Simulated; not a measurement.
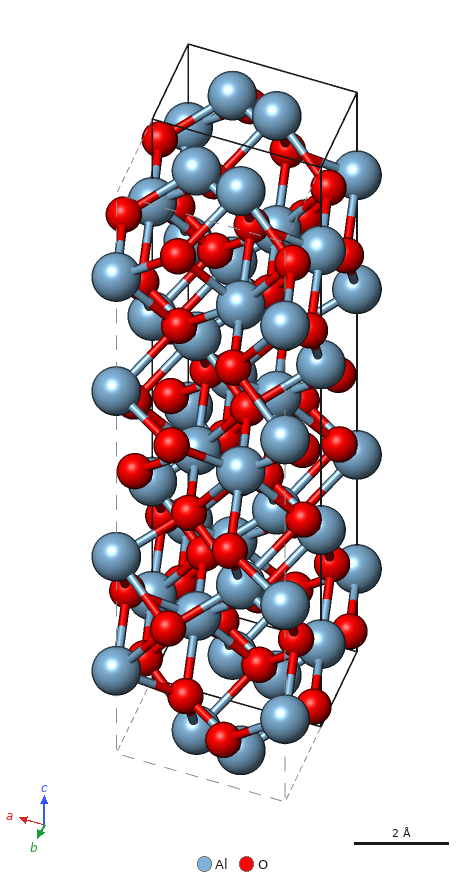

Drawn in the ball-and-stick manner and seen from a general direction. The solid frame is a single conventional unit cell within a 1×2×1 block.

The composition is Al2O3.

Which structure type is it?

Answer. Corundum.

What is the coordination of Al?

Answer. Each Al has six O in a distorted octahedral arrangement at about 1.8 to 1.9 Å. Not all metal-metal contacts are counted.

To which atoms is each O bonded?

Answer. Four Al at about 1.8 to 1.9 Å.

How do the bonded atoms link up through the crystal?

Answer. The bonds build a three-dimensional framework.

Its origin is a structure as deposited in the Crystallography Open Database. The cell was then strained or its atoms displaced on purpose. The atoms were relaxed in a fixed cell with the program, DFT, PBE, plane-wave PAW, scalar-relativistic, frozen cores.

At this level of theory the cell isn't at rest (compressed, at 19 GPa), so its distances can differ from those at equilibrium, the more so the softer the solid.

The run behind this (10 atoms in its input) took 3.3 s of wall time on 4 threads of Intel Xeon 6975P-C (Granite Rapids), with a peak memory of 0.5 GiB. The host was shared, so the time is rough. The program was a development build.
